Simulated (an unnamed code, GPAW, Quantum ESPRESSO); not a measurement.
# Monolayer SrPb2N2: surface electronic structure, part 6 of 7

Aim: the bands that angle-resolved photoemission would see on monolayer SrPb2N2, and the vacuum level. Spin–orbit coupling is left out of the bands unless a step names it.

unnamed code, Quantum ESPRESSO 7.5 and GPAW 26.7.0; DFT, LDA, plane-wave PAW, default files, scalar-relativistic (the session's first sound run).

So far. Step 2 (The crystal that the slab is cut from): At this lattice the functional leaves a pressure of -4.4 GPa, which narrows the bands against the functional's own equilibrium. Step 4 (Layer-resolved bands, DOS and potential): The largest force component on a free atom is 0.123 eV/Å. The relaxation held a dispersion term that this run leaves out, so the two needn't agree; the term doesn't enter the levels.

**8. Quantum ESPRESSO: bands**

Level of this step: DFT, LDA, plane waves, ultrasoft GBRV pseudopotentials, scalar-relativistic (Quantum ESPRESSO).

The bands are solved at chosen points on the fixed potential, and their plane-wave coefficients give each state's share by layer.

The input, bands.in:

```
&control
  calculation = 'bands'
  prefix = 'pes'
  outdir = './tmp'
  pseudo_dir = './pp'
  verbosity = 'high'
/
&system
  ibrav = 0
  nat = 5
  ntyp = 3
  ecutwfc = 40.0
  ecutrho = 200.0
  occupations = 'smearing'
  nbnd = 32
  smearing = 'fd'
  degauss = 0.00147
/
&electrons
  conv_thr = 3e-08
  mixing_beta = 0.3
  electron_maxstep = 120
  mixing_mode = 'local-TF'
  diago_full_acc = .true.
/
ATOMIC_SPECIES
Pb 207.2000 pb_lda_v1.uspp.F.UPF
N 14.0070 n_lda_v1.2.uspp.F.UPF
Sr 87.6200 sr_lda_v1.uspp.F.UPF
CELL_PARAMETERS angstrom
 3.468763141 0.000000000 -0.000000000
 -1.734381571 3.004037000 0.000000000
 -0.000000000 0.000000000 20.807360457
ATOMIC_POSITIONS crystal
Pb 0.333333333 0.666666667 0.637215784
N 0.666666667 0.333333333 0.576210073
Sr -0.000000000 0.000000000 0.500000000
N 0.333333333 0.666666667 0.423789927
Pb 0.666666667 0.333333333 0.362784216
K_POINTS crystal
48
 0.33333333 0.33333333 0.00000000 1
 0.31666667 0.31666667 0.00000000 1
 0.30000000 0.30000000 0.00000000 1
 0.28333333 0.28333333 0.00000000 1
 0.26666667 0.26666667 0.00000000 1
 0.25000000 0.25000000 0.00000000 1
 ! [... 40 more points ...]
 0.36666667 0.26666667 0.00000000 1
 0.35000000 0.30000000 0.00000000 1
```

Launch:

```console
> OMP_NUM_THREADS=1 mpirun -n 4 pw.x -nk 4 -in bands.in > bands.out
```

Output:

```text
[banner, memory and clock lines left out]
Program PWSCF v.7.5 starts

          URL

     Atomic positions and unit cell read from directory:
     ./tmp/pes.save/

     Message from routine setup:
     using ibrav=0 with symmetry is DISCOURAGED, use correct ibrav instead

     G-vector sticks info

     bravais-lattice index     =            0
     lattice parameter (alat)  =       6.5550  a.u.
     unit-cell volume          =    1463.1657 (a.u.)^3
     number of atoms/cell      =            5
     number of atomic types    =            3
     number of electrons       =        48.00
     number of Kohn-Sham states=           32
     kinetic-energy cutoff     =      40.0000  Ry
     charge density cutoff     =     200.0000  Ry
     Exchange-correlation= SLA  PZ   NOGX NOGC
                           (   1   1   0   0   0   0   0)

     celldm(1)=   6.555012  celldm(2)=   0.000000  celldm(3)=   0.000000
     celldm(4)=   0.000000  celldm(5)=   0.000000  celldm(6)=   0.000000

     crystal axes: (cart. coord. in units of alat)
               a(1) = (   1.000000   0.000000  -0.000000 )
               a(2) = (  -0.500000   0.866025   0.000000 )
               a(3) = (  -0.000000   0.000000   5.998496 )

     reciprocal axes: (cart. coord. in units 2 pi/alat)
               b(1) = (  1.000000  0.577350  0.000000 )
               b(2) = ( -0.000000  1.154701 -0.000000 )
               b(3) = (  0.000000  0.000000  0.166708 )

     PseudoPot. # 1 for Pb read from file:
     ./pp/pb_lda_v1.uspp.F.UPF
     Pseudo is Ultrasoft + core correction, Zval = 14.0
     Generated by new atomic code, or converted to UPF format
     Using radial grid of  899 points,  6 beta functions with:
                l(1) =   0
                l(2) =   0
                l(3) =   1
                l(4) =   1
                l(5) =   2
                l(6) =   2
     Q(r) pseudized with  6 coefficients,  rinner =    1.000   1.000   1.000
                                                       1.000   1.000

     PseudoPot. # 2 for N  read from file:
     ./pp/n_lda_v1.2.uspp.F.UPF
     Pseudo is Ultrasoft + core correction, Zval =  5.0
     Generated by new atomic code, or converted to UPF format
     Using radial grid of  729 points,  4 beta functions with:
                l(1) =   0
                l(2) =   0
                l(3) =   1
                l(4) =   1
     Q(r) pseudized with  8 coefficients,  rinner =    0.900   0.900   0.900

     PseudoPot. # 3 for Sr read from file:
     ./pp/sr_lda_v1.uspp.F.UPF
     Pseudo is Ultrasoft + core correction, Zval = 10.0
     Generated by new atomic code, or converted to UPF format
     Using radial grid of  883 points,  6 beta functions with:
                l(1) =   0
                l(2) =   0
                l(3) =   1
                l(4) =   1
                l(5) =   2
                l(6) =   2
     Q(r) pseudized with  6 coefficients,  rinner =    1.400   1.400   1.400
                                                       1.400   1.400

     atomic species   valence    mass     pseudopotential
     Pb               14.00   207.20000     Pb( 1.00)
     N                 5.00    14.00700     N ( 1.00)
     Sr               10.00    87.62000     Sr( 1.00)

     12 Sym. Ops., with inversion, found

                                    s                        frac. trans.

      isym =  1     identity

 cryst.   s( 1) = (     1          0          0      )
                  (     0          1          0      )
                  (     0          0          1      )

 cart.    s( 1) = (  1.0000000 -0.0000000  0.0000000 )
                  (  0.0000000  1.0000000  0.0000000 )
                  (  0.0000000  0.0000000  1.0000000 )

      isym =  2     180 deg rotation - cart. axis [1,0,0]

 cryst.   s( 2) = (     1          0          0      )
                  (    -1         -1          0      )
                  (     0          0         -1      )

 cart.    s( 2) = (  1.0000000  0.0000000  0.0000000 )
                  (  0.0000000 -1.0000000  0.0000000 )
                  (  0.0000000  0.0000000 -1.0000000 )

      isym =  3     120 deg rotation - cryst. axis [0,0,1]

 cryst.   s( 3) = (     0          1          0      )
                  (    -1         -1          0      )
                  (     0          0          1      )

 cart.    s( 3) = ( -0.5000000 -0.8660254  0.0000000 )
                  (  0.8660254 -0.5000000  0.0000000 )
                  (  0.0000000  0.0000000  1.0000000 )

      isym =  4     120 deg rotation - cryst. axis [0,0,-1]

 cryst.   s( 4) = (    -1         -1          0      )
                  (     1          0          0      )
                  (     0          0          1      )

 cart.    s( 4) = ( -0.5000000  0.8660254  0.0000000 )
                  ( -0.8660254 -0.5000000  0.0000000 )
                  (  0.0000000  0.0000000  1.0000000 )

      isym =  5     180 deg rotation - cryst. axis [0,1,0]

 cryst.   s( 5) = (    -1         -1          0      )
[...]
cart.    s( 5) = ( -0.5000000 -0.8660254  0.0000000 )
[...]
isym =  6     180 deg rotation - cryst. axis [1,1,0]

 cryst.   s( 6) = (     0          1          0      )
[...]
cart.    s( 6) = ( -0.5000000  0.8660254  0.0000000 )
[...]
isym =  7     inversion

 cryst.   s( 7) = (    -1          0          0      )
[...]
cart.    s( 7) = ( -1.0000000  0.0000000  0.0000000 )
[...]
isym =  8     inv. 180 deg rotation - cart. axis [1,0,0]

 cryst.   s( 8) = (    -1          0          0      )
[...]
cart.    s( 8) = ( -1.0000000 -0.0000000  0.0000000 )
[...]
isym =  9     inv. 120 deg rotation - cryst. axis [0,0,1]

 cryst.   s( 9) = (     0         -1          0      )
[...]
cart.    s( 9) = (  0.5000000  0.8660254  0.0000000 )
[...]
isym = 10     inv. 120 deg rotation - cryst. axis [0,0,-1]

 cryst.   s(10) = (     1          1          0      )
[...]
cart.    s(10) = (  0.5000000 -0.8660254  0.0000000 )
[...]
isym = 11     inv. 180 deg rotation - cryst. axis [0,1,0]

 cryst.   s(11) = (     1          1          0      )
                  (     0         -1          0      )
                  (     0          0          1      )

 cart.    s(11) = (  0.5000000  0.8660254  0.0000000 )
                  (  0.8660254 -0.5000000  0.0000000 )
                  (  0.0000000  0.0000000  1.0000000 )

      isym = 12     inv. 180 deg rotation - cryst. axis [1,1,0]

 cryst.   s(12) = (     0         -1          0      )
[...]
5        Pb     tau(   5) = (  0.6666667  0.3333333  0.3627842  )

     number of k points=    48  Fermi-Dirac smearing, width (Ry)=  0.0015
                       cart. coord. in units 2pi/alat
        k(    1) = (   0.3333333   0.5773503   0.0000000), wk =   0.0416667
        k(    2) = (   0.3166667   0.5484828   0.0000000), wk =   0.0416667
        k(    3) = (   0.3000000   0.5196152   0.0000000), wk =   0.0416667
        k(    4) = (   0.2833333   0.4907477   0.0000000), wk =   0.0416667
        k(    5) = (   0.2666667   0.4618802   0.0000000), wk =   0.0416667
        k(    6) = (   0.2500000   0.4330127   0.0000000), wk =   0.0416667
        k(    7) = (   0.2333333   0.4041452   0.0000000), wk =   0.0416667
        k(    8) = (   0.2166667   0.3752777   0.0000000), wk =   0.0416667
        k(    9) = (   0.2000000   0.3464102   0.0000000), wk =   0.0416667
        k(   10) = (   0.1833333   0.3175426   0.0000000), wk =   0.0416667
        k(   11) = (   0.1666667   0.2886751   0.0000000), wk =   0.0416667
        k(   12) = (   0.1500000   0.2598076   0.0000000), wk =   0.0416667
        k(   13) = (   0.1333333   0.2309401   0.0000000), wk =   0.0416667
        k(   14) = (   0.1166667   0.2020726   0.0000000), wk =   0.0416667
        k(   15) = (   0.1000000   0.1732051   0.0000000), wk =   0.0416667
        k(   16) = (   0.0833333   0.1443376   0.0000000), wk =   0.0416667
[...]
cryst. coord.
[...]
k(   41) = (   0.4666667   0.0666667   0.0000000), wk =   0.0416667
        k(   42) = (   0.4500000   0.1000000   0.0000000), wk =   0.0416667
        k(   43) = (   0.4333333   0.1333333   0.0000000), wk =   0.0416667
        k(   44) = (   0.4166667   0.1666667   0.0000000), wk =   0.0416667
        k(   45) = (   0.4000000   0.2000000   0.0000000), wk =   0.0416667
        k(   46) = (   0.3833333   0.2333333   0.0000000), wk =   0.0416667
        k(   47) = (   0.3666667   0.2666667   0.0000000), wk =   0.0416667
        k(   48) = (   0.3500000   0.3000000   0.0000000), wk =   0.0416667

     Dense  grid:    69987 G-vectors     FFT dimensions: (  30,  30, 180)

     Smooth grid:    50025 G-vectors     FFT dimensions: (  27,  27, 160)

     Check: negative core charge=   -0.000006

     The potential is recalculated from file :
     ./tmp/pes.save/charge-density

     negative rho (up, down):  1.032E-01 0.000E+00
     Starting wfcs are   39 randomized atomic wfcs

     Band Structure Calculation
     Davidson diagonalization with overlap

     Computing kpt #:     1  of    12 on this pool

     Computing kpt #:     2  of    12 on this pool

     Computing kpt #:     3  of    12 on this pool

     Computing kpt #:     4  of    12 on this pool

     Computing kpt #:     5  of    12 on this pool

     Computing kpt #:     6  of    12 on this pool

     Computing kpt #:     7  of    12 on this pool

     Computing kpt #:     8  of    12 on this pool

     Computing kpt #:     9  of    12 on this pool

     Computing kpt #:    10  of    12 on this pool

     Computing kpt #:    11  of    12 on this pool
     c_bands:  1 eigenvalues not converged

     Computing kpt #:    12  of    12 on this pool
     c_bands:  1 eigenvalues not converged

     ethr =  6.25E-11,  avg # of iterations =108.2

     End of band structure calculation

          k = 0.3333 0.5774 0.0000 (  6234 PWs)   bands (ev):

   -31.0868 -14.5582 -14.5582 -14.1321 -14.0147 -13.9766 -13.9766 -13.9514
   -13.9463 -13.9100 -13.9100 -13.7054 -13.7054 -13.2437  -9.5485  -9.5485
    -5.3277  -5.3277  -1.7395  -1.0563  -0.3134  -0.3134   0.9681   0.9681
     4.4010   4.6929   5.5823   5.5823   7.1890   7.1890   8.2290   8.2290

          k = 0.3167 0.5485 0.0000 (  6240 PWs)   bands (ev):

   -31.0875 -14.5839 -14.5341 -14.1311 -14.0154 -13.9958 -13.9790 -13.9487
   -13.9396 -13.9085 -13.9016 -13.7313 -13.6677 -13.2462  -9.6095  -9.5080
    -5.3507  -5.3037  -1.7075  -1.0746  -0.3670  -0.2401   0.9202   1.0115
     4.4173   4.6481   5.6217   5.6373   7.0295   7.2810   8.1903   8.2023

          k = 0.3000 0.5196 0.0000 (  6230 PWs)   bands (ev):

   -31.0897 -14.6049 -14.5161 -14.1287 -14.0238 -14.0114 -13.9884 -13.9570
   -13.9309 -13.8986 -13.8872 -13.7450 -13.6209 -13.2543  -9.6829  -9.4998
    -5.3732  -5.2724  -1.6138  -1.1257  -0.3456  -0.2156   0.8797   1.0535
     4.4684   4.5598   5.6894   5.8008   6.8571   7.2857   8.0466   8.1396

          k = 0.2833 0.4907 0.0000 (  6245 PWs)   bands (ev):

   -31.0936 -14.6181 -14.5034 -14.1260 -14.0417 -14.0166 -13.9942 -13.9639
   -13.9315 -13.8902 -13.8707 -13.7500 -13.5668 -13.2689  -9.7663  -9.5296
    -5.3833  -5.2379  -1.4660  -1.1810  -0.2676  -0.2604   0.8780   1.0849
     4.4879   4.5452   5.7744   6.0213   6.6898   7.2326   7.8749   8.0051

          k = 0.2667 0.4619 0.0000 (  6253 PWs)   bands (ev):

[...]
k = 0.2500 0.4330 0.0000 (  6237 PWs)   bands (ev):

[...]
k = 0.2333 0.4041 0.0000 (  6267 PWs)   bands (ev):

[...]
k = 0.2167 0.3753 0.0000 (  6273 PWs)   bands (ev):

[...]
k = 0.2000 0.3464 0.0000 (  6259 PWs)   bands (ev):

[...]
k = 0.1833 0.3175 0.0000 (  6255 PWs)   bands (ev):

[...]
k = 0.1667 0.2887 0.0000 (  6261 PWs)   bands (ev):

[...]
k = 0.1500 0.2598 0.0000 (  6269 PWs)   bands (ev):

[...]
k = 0.1333 0.2309 0.0000 (  6263 PWs)   bands (ev):

[...]
k = 0.1167 0.2021 0.0000 (  6247 PWs)   bands (ev):

[...]
k = 0.1000 0.1732 0.0000 (  6269 PWs)   bands (ev):

[...]
k = 0.0833 0.1443 0.0000 (  6309 PWs)   bands (ev):

[...]
k = 0.4667 0.3464 0.0000 (  6226 PWs)   bands (ev):

[...]
k = 0.4500 0.3753 0.0000 (  6226 PWs)   bands (ev):

[...]
k = 0.4333 0.4041 0.0000 (  6206 PWs)   bands (ev):

[...]
k = 0.4167 0.4330 0.0000 (  6230 PWs)   bands (ev):

[...]
k = 0.4000 0.4619 0.0000 (  6222 PWs)   bands (ev):

[...]
k = 0.3833 0.4907 0.0000 (  6220 PWs)   bands (ev):

[...]
k = 0.3667 0.5196 0.0000 (  6228 PWs)   bands (ev):

   -31.0891 -14.6221 -14.5057 -14.1296 -14.0353 -14.0163 -13.9962 -13.9376
   -13.9161 -13.9087 -13.8845 -13.7518 -13.6108 -13.2515  -9.6960  -9.4683
    -5.3448  -5.3208  -1.6237  -1.0878  -0.4968  -0.0829   0.9348   0.9781
     4.4175   4.5229   5.6770   5.8887   6.7367   7.3621   8.0786   8.3925

          k = 0.3500 0.5485 0.0000 (  6258 PWs)   bands (ev):

   -31.0874 -14.5879 -14.5310 -14.1312 -14.0148 -14.0021 -13.9787 -13.9424
   -13.9370 -13.9147 -13.8987 -13.7332 -13.6653 -13.2458  -9.6138  -9.5014
    -5.3416  -5.3154  -1.7085  -1.0682  -0.4076  -0.2035   0.9367   0.9922
     4.4107   4.6428   5.5925   5.6774   6.9958   7.3072   8.1658   8.2770

     XML data file, pseudopotentials, collected wavefunctions

```

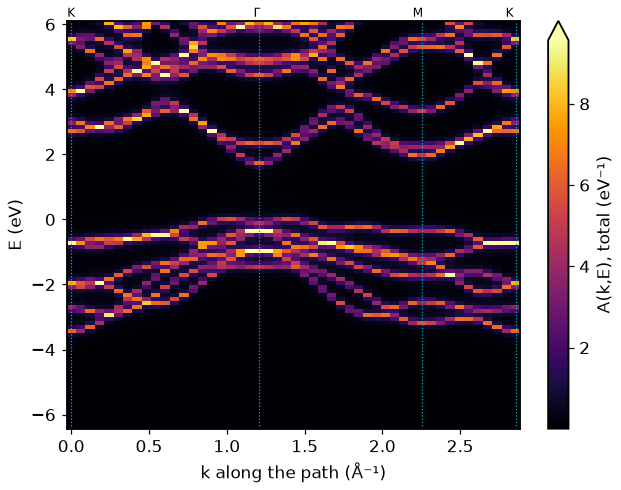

A(k,E), total over k along the path and E. Zero: valence-band maximum.

Peaks of A(k,E) at the labelled points: for each region the eleven nearest the zero at most, each over 6 % of that point's highest, and the highest may be left out; weight and spread sum the levels within three half widths or 0.3 eV, so near peaks share levels. Peaks of the spectral function, the first 40 of 83 rows:

```csv
point,weight on,E (eV),A (1/eV),weight near the peak,rms spread of levels (eV)
K,total,-3.41,6.422,1,0
K,total,-2.73,6.443,1,0
K,total,-1.99,12.61,2,0
K,total,-0.71,12.48,2,0
K,total,2.73,6.581,2,0.146
K,total,3.03,6.443,2,0.146
K,total,3.91,12.77,2,0
K,total,5.51,12.43,2,0
K,top,-3.41,3.025,0.471,0
K,top,-2.73,3.022,0.47,0
K,top,-1.99,4.907,0.778,0
K,top,-0.71,5.574,0.893,0
K,top,2.73,3.081,0.949,0.146
K,top,3.03,3.091,0.949,0.146
K,top,3.91,5.496,0.861,0
K,top,5.51,3.87,0.622,0
K,middle,-3.41,0.373,0.058,0
K,middle,-2.73,0.398,0.06,0
K,middle,-1.99,2.797,0.445,0
K,middle,-0.71,1.335,0.214,0
K,middle,2.73,0.419,0.102,0.141
K,middle,3.91,1.772,0.278,0
K,middle,5.51,4.688,0.755,0
Γ,total,-1.43,6.362,1,0
Γ,total,-0.95,12.74,2,0
Γ,total,-0.35,12.68,3,0.132
Γ,total,-0.07,6.672,3,0.132
Γ,total,1.73,6.426,1,0
Γ,total,2.33,6.262,1,0
Γ,total,4.47,6.372,1,0
Γ,total,4.85,7.44,2,0.06
Γ,total,4.97,7.421,2,0.06
Γ,total,5.87,6.894,3,0.112
Γ,top,-1.43,1.975,0.307,0
Γ,top,-0.95,5.407,0.85,0
Γ,top,-0.35,5.955,1.359,0.129
Γ,top,-0.07,2.805,1.359,0.129
Γ,top,1.73,2.993,0.466,0
Γ,top,2.33,2.914,0.466,0
Γ,top,4.47,1.413,0.222,0
```

(Continued in part 7 of 7.)

[Logs are printed without paths, hosts, clocks, repeated set-up lines and the standing remarks that a program may print on its own settings, such as how far it seeks lower states.]

[Hosts, paths, dates, database ids (printed as entryN), source tags and the programs' standing remarks are cut or masked in the printed files.]

[Maps of the electrostatic potential energy from the unnamed code leave out the sawtooth potential of an applied field or a dipole correction, so their vacuum need not be flat; work functions include it.]
